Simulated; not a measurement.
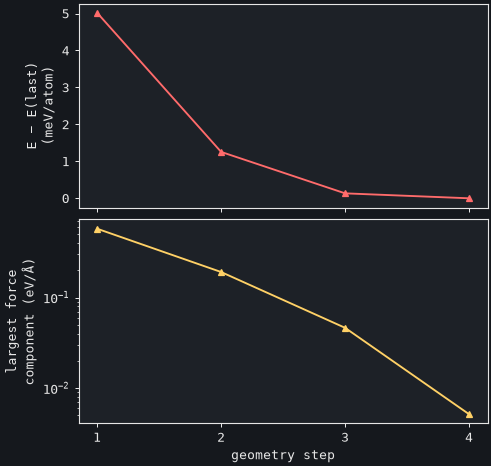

History of a geometry optimisation. The volume is held, while cell shape and atoms may move. A closing SCF on a freshly chosen basis isn't drawn.

```
crystal:
  lattice:
    - [3.0575444676, 0.0, 0.0]
    - [-1.5287722338, 2.6479111821, 0.0]
    - [0.0, 0.0, 11.2862623365]
  atoms:
    - { symbol: Mo, position: [0.3333333333, 0.6666666667, 0.25] }
    - { symbol: Mo, position: [0.6666666667, 0.3333333333, 0.75] }
    - { symbol: S, position: [0.3333333333, 0.6666666667, 0.6124153471] }
    - { symbol: S, position: [0.6666666667, 0.3333333333, 0.1124153471] }
    - { symbol: S, position: [0.3333333333, 0.6666666667, 0.8875846529] }
    - { symbol: S, position: [0.6666666667, 0.3333333333, 0.3875846529] }
basis:
  ecutwfc: 420
kpoints:
  mp_grid: { grid: [12, 12, 4] }
hamiltonian:
  xc: pbe
  dispersion: d3bj
scf:
  occupations: { method: gaussian, width: 0.02 }
  max_iter: 100
output:
  forces: true
  eigenvalues: true
  stress: true
relax:
  adjacent_minimum: "off"
  f_tol: 0.01
  max_steps: 30
  cell: { stress_tol: 0.1, fix: [volume] }
  max_displacement: 2.0
```

Command:
```bash
dft run input.yaml --threads 1 --pin off --max-ram 2560MiB --backend cpu --events-out ev --progress --plain --runs-dir out
```

Question: How did the optimisation end?

Answer: The optimisation met its thresholds at geometry 4, counting the start as the first. The energy fell by about 5 meV/atom from the first step to the last. The largest force component goes from about 0.57 eV/Å at the start to 5 × 10⁻³ eV/Å at the end.

Question: Is anything amiss with this input?

Answer: The input holds an odd setting (relaxation steps far too long). The SCF closed; whether the result suffers isn't judged here.

A run of the calculation behind this (6 atoms in its input) took 49 s of wall time on one thread of Arm Neoverse V1. The host was shared with other jobs. The program was a development build.
